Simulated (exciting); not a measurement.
Consider Li2Se, space group Fm-3m.

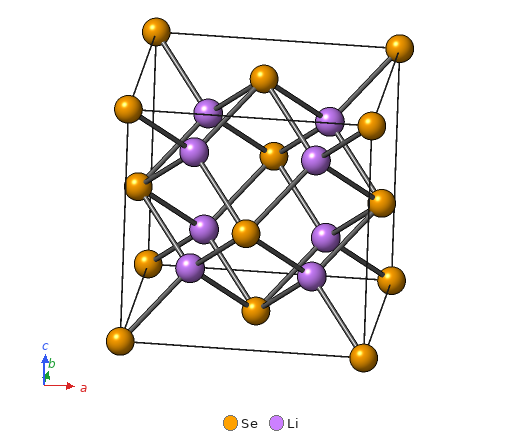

The structure (selenium orange, lithium purple). Some periodic images of atoms are drawn too.

```
Se Li
1.0
     0.00000    3.00250    3.00250
     3.00250    0.00000    3.00250
     3.00250    3.00250    0.00000
Se Li
1 2
Cartesian
  0.0000 0.0000 0.0000
  4.5038 4.5038 4.5038
  1.5012 1.5012 1.5012
```

Absorber: atom 1, with 8 Li at 2.60 Å (cubic, site symmetry m-3m). Method: exciting, all-electron LAPW+lo, PBE, exchange and screened direct term (singlet BSE), 5×5×5 shifted k points, 21 conduction bands, |G+q| up to 3 bohr⁻¹, full RPA screening with nempty = 44, Lorentzian half width 1.17 eV.

Predict the Se K near-edge structure at this level.

Bound core exciton? Undecided on this mesh: the first bright state (over 5 % of the brightest) lies at -0.03 eV from the Kohn–Sham onset and at -0.12 eV from the lowest bare transition of its own mesh; weaker or dark states reach down to -0.69 eV. Maxima (height): 2.8 eV (1.00) and 10.0 eV (0.49).

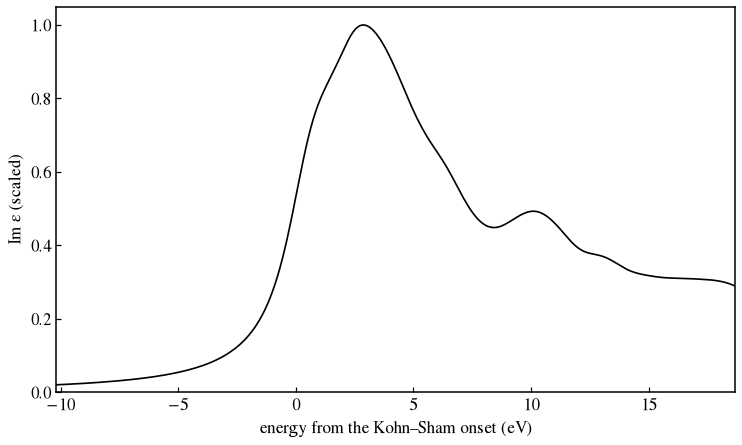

Energy from the Kohn–Sham onset, core level to the lowest empty state found on the meshes used; Im ε in relative units.

A mesh of 125 points doesn't converge binding energies. The kernel cutoff is low for a compact core orbital, so the effect of exchange is a lower bound. The zero comes from the unshifted 4×4×4 ground-state mesh; it is exact only where the band minimum lies on that mesh. The Kohn–Sham onset, 12496 eV, is no photon energy (tabulated edge of the element: 12658 eV): the scale needs a rigid shift. Bands and screening come from semilocal DFT, whose small gap overscreens. Vibrations and energy-dependent lifetimes are left out. The structure is a published determination, not relaxed.

Wall times in the study that this comes from, which may hold more runs than are used here (exciting, PBE, LAPW, Li2Se, 3 atoms), all on 4 MPI ranks of Arm Neoverse V1, shared host:

| run | k-mesh | empty bands | runs | wall time |
| --- | --- | --- | --- | --- |
| SCF | 4×4×4 | – | 2 | 16 to 20 s each |
| core-level BSE | 5×5×5 | 21 | 1 | 20 min |

Each time is that of one step. Some steps read the files of earlier runs, which need not all be listed here.

[Banner, clock and machine lines of the logs are left out without a mark of their own.]

[Logs are printed without paths, hosts, clocks, repeated set-up lines and the standing remarks that a program may print on its own settings, such as how far it seeks lower states.]

[Hosts, paths, dates, database ids (printed as entryN), source tags and the programs' standing remarks are cut or masked in the printed files.]
